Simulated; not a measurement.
## Geometry relaxation, with input and output: Sn₂BO₂ (part 1 of 2)

The run: geometry relaxation of Sn₂BO₂ (slab, 5 atoms in the cell). Method and program: DFT PBE+D3(BJ), scalar-relativistic, plane waves, PAW, PAW set soft_1, spin-polarised.

The structure derives from a Materials Project entry. The input holds or restrains some coordinates. Forces given for the steps count only the free coordinates. Figures and captions count atoms from 1; the log counts them from 0 in places.

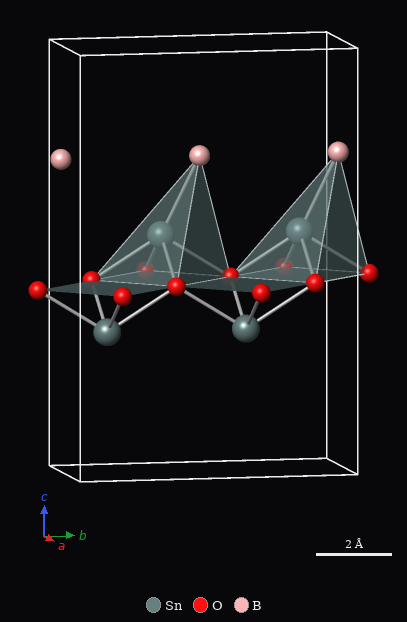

The starting structure (polyhedral view of the 1 × 2 repeat of the cell, with the vacuum cut short, seen slightly off an axis; polyhedra are completed across the faces of the cell). An atom can appear more than once, as a periodic image.

**Key numbers**

| quantity | value |
| --- | --- |
| outcome | converged under the restraints of the input |
| electrons treated | 43 |
| free energy | −13335.0266 eV |
| work function, top face | 5.44 eV |
| work function, bottom face | 3.62 eV |
| Fermi energy | −0.064 eV |
| gap on the k-point mesh | none (metallic) |
| net moment of the cell | 0.80 μB |
| integrated absolute moment | 0.83 μB |
| final volume | 260.69 Å³ |
| work function (upper face) | 5.44 eV |
| largest force (length of the vector) at the end, held atoms and coordinates included | 0.240 eV/Å |
| hardware | 1 thread of Arm Neoverse V2, 24 GiB of memory available, shared host |
| wall time | 2.1 min |
| peak memory | 0.59 GiB |

**Remarks**

The program warns: the exchange-correlation potential is rough where the density is thin.

**Input file**
```yaml
crystal:
  lattice:
    - [3.8201629585, 0.0, 0.0]
    - [0.0, 3.8201629585, 0.0]
    - [0.0, 0.0, 17.8630415474]
  atoms:
    - { symbol: Sn, position: [0.75, 0.25, 0.2239260313] }
    - { symbol: O, position: [0.25, 0.25, 0.2900693457] }
    - { symbol: O, position: [0.75, 0.75, 0.2900693457] }
    - { symbol: Sn, position: [0.25, 0.75, 0.3562126601] }
    - { symbol: B, position: [0.375, 1.0, 0.4780395781], spin: 1.0 }
basis:
  ecutwfc: 420
kpoints:
  mp_grid: { grid: [7, 7, 1] }
hamiltonian:
  xc: pbe
  pseudopotentials: { kind: paw, paw: { folder: soft_1 } }
  dispersion: d3bj
scf:
  occupations: { method: gaussian, width: 0.05 }
output:
  forces: true
  eigenvalues: true
  populations: true
  write_density: true
  write_potential: true
  elf: true
  volumetric_format: npy
magnetization:
  spin_polarized: true
relax:
  adjacent_minimum: "off"
  f_tol: 0.025
  max_steps: 16
  constraints: [{ sites: [0, 1, 2, 3] }, { sites: [4], fix: xy }]
efield:
  axis: 3
  dipole_correction: true
  ramp_width: 0.04
```

Run as:
```bash
dft run input.yaml --threads 1 --pin off --max-ram 3072MiB --backend cpu --events-out ev --progress --plain --runs-dir out
```

**Log**
```
Engine: dft, aarch64-unknown-linux-gnu
Pseudopotentials: kind: paw
Pseudopotential: Sn, paw, valence charge 14, recommended cutoff 420 eV (normal), [file]
Pseudopotential: O, paw, valence charge 6, recommended cutoff 420 eV (normal), [file]
Pseudopotential: B, paw, valence charge 3, recommended cutoff 420 eV (normal), [file]
Functional definition: PBE
  parameter kappa = 0.804
  parameter beta = 0.06672455060314922
  exchange = pbe_x(kappa = kappa, mu = beta*pi^2/3)
  correlation = pbe_c(beta = beta)
Crystal: 5 atoms, lattice volume = 260.687 Å³
Basis set: ecut = 420 eV, 5099 PW (Γ), exchange–correlation on 54×54×240 points (8 copies of the dense FFT grid, shifted against one another)
Bands: 27, of which v1, the nominal top of the filled ones, is band 22 counted from 1 (21 counted from 0)
Symmetry: 1 space group operations
k-points: 25 of 49 (time reversal used)
Non-local potential: Sn, projectors of the file, l = 0: 2, l = 1: 2, l = 2: 2, l = 3: 1
Non-local potential: O, projectors of the file, l = 0: 2, l = 1: 2, l = 2: 1
Non-local potential: B, projectors of the file, l = 0: 2, l = 1: 2, l = 2: 1
PAW form: soft (Blöchl's): semilocal exchange-correlation on the pseudo side does not see the compensation charge
PAW one-centre angular grid: Sn, 590 points (default); XC on 64 Gauss nodes
PAW one-centre angular grid: O, 110 points (default); XC on 64 Gauss nodes
PAW one-centre angular grid: B, 110 points (default); XC on 64 Gauss nodes
Initial density: superposition of atomic densities (neutral atoms: chi_scale 0, normalization atom)
Starting moments: Σ|m| = 1 μB on 1 of 5 sites
Initial wavefunctions: pseudopotential atomic-orbital guess
Functional: x = pbe(κ = 0.804, μ = 0.2195149727645171), c = pbe(β = 0.06672455060314922)
SCF iter   1: F=—  HF=-13338.770491 eV  |F-HF|=—  |Δ(HF+E_count)|=         —  Δρ=3.60e-2 (↑3.60e-2 ↓3.60e-2)  dr2=1.55e1  dr2_m=2.58e-2  M=0.804 μB ∫|m|=0.861 μB  β_m=0.30  ethr=3.10e-3  p=0.000 e·Å  D=1.13e-6 V/Å  ΔV_dip=-0.00 eV  dr2_dipole=2.98e-2  V_vac-E_F(+/−)=5.36/5.36 eV  ⟨swp⟩=7.3  Hψ=6415  notcnv=0
efield: sawtooth ramp at fractional position 0.8310 (placed from the atoms, in the widest stretch of the axis that holds none; the zero of the levels goes with the place), width 0.0400; the density the first Hamiltonian is built on has a dipole p = 0.000 e·Å; the dipole correction subtracts the counter field D = 1.13e-6 V/Å, which shifts the + side's vacuum level by -0.00 eV against the − side's; the planar-averaged density in the ramp window peaks in size at 2.0e-6 e/Å³
preconditioner: auto → Resta (q_TF=auto, 2.020 Å⁻¹)  ε∞=1.8  [insulator: Δε(μ)=0.066 eV  Ē_g=15.906 eV  σ=0.050 eV  W_gap=0.55  n_scr=38 (ndim 8)  ℏωp=14.4 eV  f_vac=0.561  D(μ)=1.02/eV (n_scr^D=4)  ε∞_Penn≈1.8  vacuum switching on, ρ_ref=1.8e-2 e/Å³]
spin=Collinear: Resta preconditioning applied to the charge; magnetization (m = ρ↑ − ρ↓) channel mixes plain (no charge-response kernel on spin).
SCF iter   2: F=—  HF=-13335.221875 eV  |F-HF|=—  |Δ(HF+E_count)|=    3.55e0  Δρ=1.07e-2 (↑9.67e-3 ↓1.07e-2)  dr2=1.40e0  dr2_m=1.13e-2  M=0.914 μB ∫|m|=0.958 μB  β_m=0.30  ethr=3.10e-3  p=-0.062 e·Å  D=-4.31e-2 V/Å  ΔV_dip=0.77 eV  dr2_dipole=1.91e-1  V_vac-E_F(+/−)=5.15/4.38 eV  ⟨swp⟩=3.9  Hψ=3191  notcnv=0  defer=58  κ⁻¹=1.0e0(r=1)
preconditioner: auto → LDOS  [metal: Δε(μ)=0.027 eV  Ē_g=16.177 eV  σ=0.050 eV  W_gap=0.30  n_scr=38 (ndim 8)  ℏωp=15.1 eV  f_vac=0.565  D(μ)=2.29/eV (n_scr^D=6)]
spin=Collinear: LDOS preconditioning applied to the charge; magnetization (m = ρ↑ − ρ↓) channel mixes plain (no charge-response kernel on spin).
SCF iter   3: F=—  HF=-13335.061224 eV  |F-HF|=—  |Δ(HF+E_count)|=   1.61e-1  Δρ=7.45e-3 (↑6.67e-3 ↓7.45e-3)  dr2=5.23e-1  dr2_m=8.46e-3  M=0.881 μB ∫|m|=0.919 μB  β_m=0.30  ethr=3.10e-3  p=-0.098 e·Å  D=-6.82e-2 V/Å  ΔV_dip=1.22 eV  dr2_dipole=6.02e-2  V_vac-E_F(+/−)=5.23/4.02 eV  ⟨swp⟩=1.8  Hψ=1822  notcnv=0  defer=60  κ⁻¹=2.0e-2(r=2)
SCF iter   4: F=—  HF=-13334.997871 eV  |F-HF|=—  |Δ(HF+E_count)|=   6.34e-2  Δρ=2.96e-3 (↑2.77e-3 ↓2.96e-3)  dr2=4.85e-2  dr2_m=7.49e-3  M=0.831 μB ∫|m|=0.863 μB  β_m=0.30  ethr=1.22e-3  p=-0.141 e·Å  D=-9.81e-2 V/Å  ΔV_dip=1.75 eV  dr2_dipole=1.93e-4  V_vac-E_F(+/−)=5.36/3.61 eV  ⟨swp⟩=2.7  Hψ=1697  notcnv=0  defer=60  κ⁻¹=3.9e-4(r=3)
SCF iter   5: F=—  HF=-13335.007438 eV  |F-HF|=—  |Δ(HF+E_count)|=   9.57e-3  Δρ=1.73e-3 (↑1.58e-3 ↓1.73e-3)  dr2=8.85e-3  dr2_m=5.28e-3  M=0.818 μB ∫|m|=0.846 μB  β_m=0.30  ethr=1.13e-4  p=-0.148 e·Å  D=-1.03e-1 V/Å  ΔV_dip=1.84 eV  dr2_dipole=1.73e-4  V_vac-E_F(+/−)=5.40/3.56 eV  ⟨swp⟩=2.5  Hψ=2565  notcnv=0  defer=60  κ⁻¹=1.8e-5(r=4)
SCF iter   6: F=—  HF=-13335.013676 eV  |F-HF|=—  |Δ(HF+E_count)|=   6.24e-3  Δρ=1.44e-3 (↑1.44e-3 ↓1.33e-3)  dr2=3.71e-3  dr2_m=3.67e-3  M=0.809 μB ∫|m|=0.834 μB  β_m=0.30  ethr=2.06e-5  p=-0.146 e·Å  D=-1.01e-1 V/Å  ΔV_dip=1.81 eV  dr2_dipole=2.77e-5  V_vac-E_F(+/−)=5.42/3.61 eV  ⟨swp⟩=2.1  Hψ=1792  notcnv=0  defer=60  κ⁻¹=1.3e-5(r=5)
SCF iter   7: F=—  HF=-13335.017952 eV  |F-HF|=—  |Δ(HF+E_count)|=   4.28e-3  Δρ=1.10e-3 (↑9.93e-4 ↓1.10e-3)  dr2=8.93e-4  dr2_m=2.50e-3  M=0.805 μB ∫|m|=0.827 μB  β_m=0.30  ethr=8.63e-6  p=-0.147 e·Å  D=-1.02e-1 V/Å  ΔV_dip=1.83 eV  dr2_dipole=4.55e-5  V_vac-E_F(+/−)=5.43/3.61 eV  ⟨swp⟩=2.0  Hψ=1915  notcnv=0  defer=60  κ⁻¹=6.4e-6(r=6)
SCF iter   8: F=—  HF=-13335.020693 eV  |F-HF|=—  |Δ(HF+E_count)|=   2.74e-3  Δρ=8.72e-4 (↑8.72e-4 ↓8.42e-4)  dr2=2.26e-4  dr2_m=1.72e-3  M=0.801 μB ∫|m|=0.823 μB  β_m=0.30  ethr=2.08e-6  p=-0.148 e·Å  D=-1.03e-1 V/Å  ΔV_dip=1.83 eV  dr2_dipole=5.80e-7  V_vac-E_F(+/−)=5.45/3.61 eV  ⟨swp⟩=2.0  Hψ=1787  notcnv=0  defer=60  κ⁻¹=1.9e-6(r=7)
SCF iter   9: F=—  HF=-13335.022467 eV  |F-HF|=—  |Δ(HF+E_count)|=   1.77e-3  Δρ=7.03e-4 (↑7.01e-4 ↓7.03e-4)  dr2=1.63e-5  dr2_m=1.17e-3  M=0.800 μB ∫|m|=0.821 μB  β_m=1.20  ethr=5.26e-7  p=-0.148 e·Å  D=-1.03e-1 V/Å  ΔV_dip=1.84 eV  dr2_dipole=1.36e-6  V_vac-E_F(+/−)=5.45/3.61 eV  ⟨swp⟩=2.2  Hψ=1793  notcnv=0  defer=60
Mixer restart at iter 9: flushing history
spin-set hold released at iteration 9 (site moments contracting): the magnetisation degrees of freedom join the quasi-Newton model from the next iteration; the mixer history was flushed
SCF iter  10: F=—  HF=-13335.026153 eV  |F-HF|=—  |Δ(HF+E_count)|=   3.69e-3  Δρ=2.81e-4 (↑2.53e-4 ↓2.81e-4)  dr2=9.42e-5  dr2_m=1.61e-4  M=0.796 μB ∫|m|=0.819 μB  β_m=0.38  ethr=3.63e-8  p=-0.148 e·Å  D=-1.03e-1 V/Å  ΔV_dip=1.84 eV  dr2_dipole=1.29e-5  V_vac-E_F(+/−)=5.46/3.62 eV  ⟨swp⟩=25.2  Hψ=19362  notcnv=0
density mixer auto → msr1: a metal under ldos (density of states about μ 0.45 of a free-electron gas's, 38 screened modes)
SCF iter  11: F=—  HF=-13335.026538 eV  |F-HF|=—  |Δ(HF+E_count)|=   3.85e-4  Δρ=1.57e-4 (↑1.12e-4 ↓1.57e-4)  dr2=5.18e-5  dr2_m=3.87e-5  M=0.796 μB ∫|m|=0.821 μB  β_m=0.69  ethr=3.79e-8  p=-0.148 e·Å  D=-1.03e-1 V/Å  ΔV_dip=1.83 eV  dr2_dipole=5.77e-6  V_vac-E_F(+/−)=5.46/3.62 eV  ⟨swp⟩=3.2  Hψ=2839  notcnv=0
SCF iter  12: F=—  HF=-13335.026587 eV  |F-HF|=—  |Δ(HF+E_count)|=   4.89e-5  Δρ=6.48e-5 (↑4.13e-5 ↓6.48e-5)  dr2=1.01e-5  dr2_m=5.99e-6  M=0.797 μB ∫|m|=0.824 μB  β_m=0.78  ethr=3.63e-8  p=-0.148 e·Å  D=-1.02e-1 V/Å  ΔV_dip=1.83 eV  dr2_dipole=1.09e-6  V_vac-E_F(+/−)=5.45/3.62 eV  ⟨swp⟩=14.0  Hψ=13419  notcnv=0
SCF iter  13: F=—  HF=-13335.026606 eV  |F-HF|=—  |Δ(HF+E_count)|=   1.91e-5  Δρ=2.21e-5 (↑2.09e-5 ↓2.21e-5)  dr2=1.66e-6  dr2_m=7.37e-7  M=0.798 μB ∫|m|=0.825 μB  β_m=0.86  ethr=2.35e-8  p=-0.147 e·Å  D=-1.02e-1 V/Å  ΔV_dip=1.83 eV  dr2_dipole=3.80e-9  V_vac-E_F(+/−)=5.45/3.62 eV  ⟨swp⟩=15.0  Hψ=12775  notcnv=0
SCF iter  14: F=—  HF=-13335.026610 eV  |F-HF|=—  |Δ(HF+E_count)|=   3.54e-6  Δρ=1.79e-5 (↑1.79e-5 ↓1.75e-5)  dr2=2.58e-6  dr2_m=1.13e-7  M=0.798 μB ∫|m|=0.825 μB  β_m=0.71  ethr=3.86e-9  p=-0.147 e·Å  D=-1.02e-1 V/Å  ΔV_dip=1.83 eV  dr2_dipole=4.77e-9  V_vac-E_F(+/−)=5.44/3.62 eV  ⟨swp⟩=14.5  Hψ=12078  notcnv=0
SCF iter  15: F=-13335.026610 eV  HF=-13335.026610 eV  |F-HF|=1.37e-8  |Δ(HF+E_count)|=   1.29e-7  Δρ=4.83e-6 (↑4.83e-6 ↓3.69e-6)  dr2=9.73e-8  dr2_m=2.26e-8  M=0.798 μB ∫|m|=0.825 μB  ethr=3.86e-9  p=-0.147 e·Å  D=-1.02e-1 V/Å  ΔV_dip=1.83 eV  dr2_dipole=4.85e-9  V_vac-E_F(+/−)=5.44/3.62 eV  ⟨swp⟩=13.2  Hψ=11378  notcnv=0
SCF 1 converged in 15 iterations: F = -13335.026610 eV  dr2 = 9.73e-8
  greatest PAW one-centre occupation: 0.993 electrons in one spin orbital (limit 2), on the Sn atom at site 0 (counted from 0), in its partial waves of l = 2
relax step   1: F+E_penalty+E_count = -13335.02660964 eV  Δ(F+E_penalty+E_count) = +0.000e0 eV  max|allowed force component| = 8.950e-3 eV/Å  Δτ_max = 0.0000 Å  (15 SCF iters, dr2 threshold 1.56e-5 eV, accepted)
Initial density: handed on by an earlier stage of this run
Starting moments: Σ|m| = 1 μB on 1 of 5 sites; this step starts from the density that it was given
Initial wavefunctions: those handed on with the density
iter 1 solved again at ethr=2.25e-10 eV; its pass at ethr=3.10e-3 eV (dr2=9.66e-8 eV) is discarded
SCF iter   1: F=—  HF=-13335.026610 eV  |F-HF|=—  |Δ(HF+E_count)|=         —  Δρ=4.83e-6 (↑4.83e-6 ↓3.69e-6)  dr2=9.73e-8  dr2_m=2.26e-8  M=0.798 μB ∫|m|=0.825 μB  β_m=1.20  ethr=2.25e-10  p=-0.147 e·Å  D=-1.02e-1 V/Å  ΔV_dip=1.83 eV  dr2_dipole=4.85e-9  V_vac-E_F(+/−)=5.44/3.62 eV  ⟨swp⟩=1.0  Hψ=3900  notcnv=0
efield: sawtooth ramp at fractional position 0.8310 (handed on by an earlier solve), width 0.0400; the density the first Hamiltonian is built on has a dipole p = -0.147 e·Å; the dipole correction subtracts the counter field D = -1.02e-1 V/Å, which shifts the + side's vacuum level by +1.83 eV against the − side's; the planar-averaged density in the ramp window peaks in size at 4.0e-6 e/Å³
preconditioner: auto → LDOS  [metal: Δε(μ)=0.051 eV  Ē_g=16.422 eV  σ=0.050 eV  W_gap=0.46  n_scr=38 (ndim 8)  ℏωp=15.1 eV  f_vac=0.571  D(μ)=1.09/eV (n_scr^D=4)]
spin=Collinear: LDOS preconditioning applied to the charge; magnetization (m = ρ↑ − ρ↓) channel mixes plain (no charge-response kernel on spin).
iter 2 did not close the SCF: its close was put off for a magnetic moment that had not settled (scf_convergence_deferred on its scf_iter line)
SCF iter   2: F=-13335.026610 eV  HF=-13335.026610 eV  |F-HF|=1.21e-8  |Δ(HF+E_count)|=   6.84e-8  Δρ=2.20e-6 (↑2.20e-6 ↓1.69e-6)  dr2=2.52e-8  dr2_m=4.36e-9  M=0.798 μB ∫|m|=0.825 μB  β_m=0.39  ethr=2.25e-10  p=-0.147 e·Å  D=-1.02e-1 V/Å  ΔV_dip=1.83 eV  dr2_dipole=1.83e-10  V_vac-E_F(+/−)=5.44/3.62 eV  ⟨swp⟩=10.6  Hψ=9576  notcnv=0
density mixer auto → msr1: a metal under ldos (density of states about μ 0.44 of a free-electron gas's, 38 screened modes)
iter 3 did not close the SCF: its close was put off for a magnetic moment that had not settled (scf_convergence_deferred on its scf_iter line)
SCF iter   3: F=-13335.026610 eV  HF=-13335.026610 eV  |F-HF|=6.10e-9  |Δ(HF+E_count)|=   1.49e-8  Δρ=1.29e-6 (↑1.29e-6 ↓9.57e-7)  dr2=1.20e-8  dr2_m=1.01e-9  M=0.798 μB ∫|m|=0.825 μB  β_m=0.70  ethr=5.87e-11  p=-0.147 e·Å  D=-1.02e-1 V/Å  ΔV_dip=1.83 eV  dr2_dipole=3.54e-13  V_vac-E_F(+/−)=5.44/3.62 eV  ⟨swp⟩=7.7  Hψ=8725  notcnv=0
SCF iter   4: F=-13335.026610 eV  HF=-13335.026610 eV  |F-HF|=2.47e-10  |Δ(HF+E_count)|=   8.63e-9  Δρ=3.47e-7 (↑3.47e-7 ↓3.10e-7)  dr2=1.76e-9  dr2_m=7.72e-11  M=0.798 μB ∫|m|=0.825 μB  ethr=2.78e-11  p=-0.147 e·Å  D=-1.02e-1 V/Å  ΔV_dip=1.83 eV  dr2_dipole=8.29e-12  V_vac-E_F(+/−)=5.44/3.62 eV  ⟨swp⟩=7.6  Hψ=8708  notcnv=0
SCF 2 converged in 4 iterations: F = -13335.026610 eV  dr2 = 1.76e-9
relax step   2: F+E_penalty+E_count = -13335.02660974 eV  Δ(F+E_penalty+E_count) = -1.055e-7 eV  max|allowed force component| = 8.778e-3 eV/Å  Δτ_max = 0.0000 Å  (4 SCF iters, accepted)
```

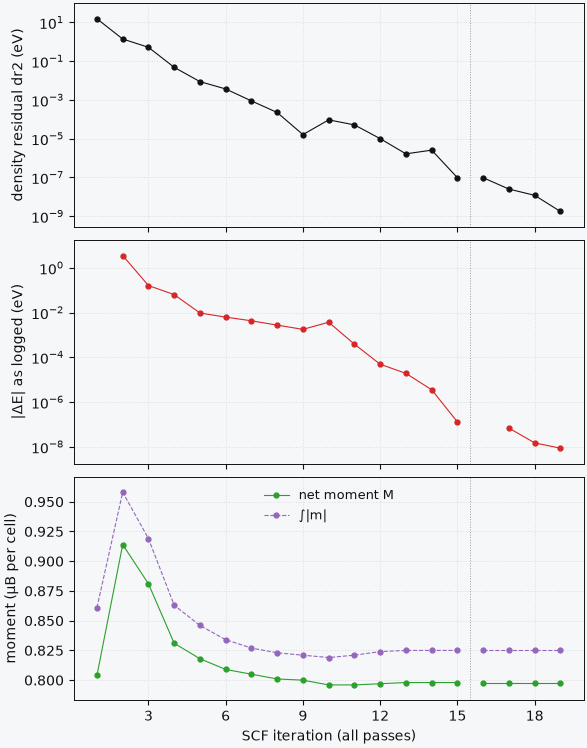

Convergence of the self-consistent field: density residual dr2, size of the energy change and magnetic moment against the SCF iteration. The dotted lines part the SCF passes of the relaxation: geometry steps, rejected trials and re-solves on a re-selected basis. The passes take 15 and 4 iterations. The net moment starts and ends at 0.8 μB per cell.
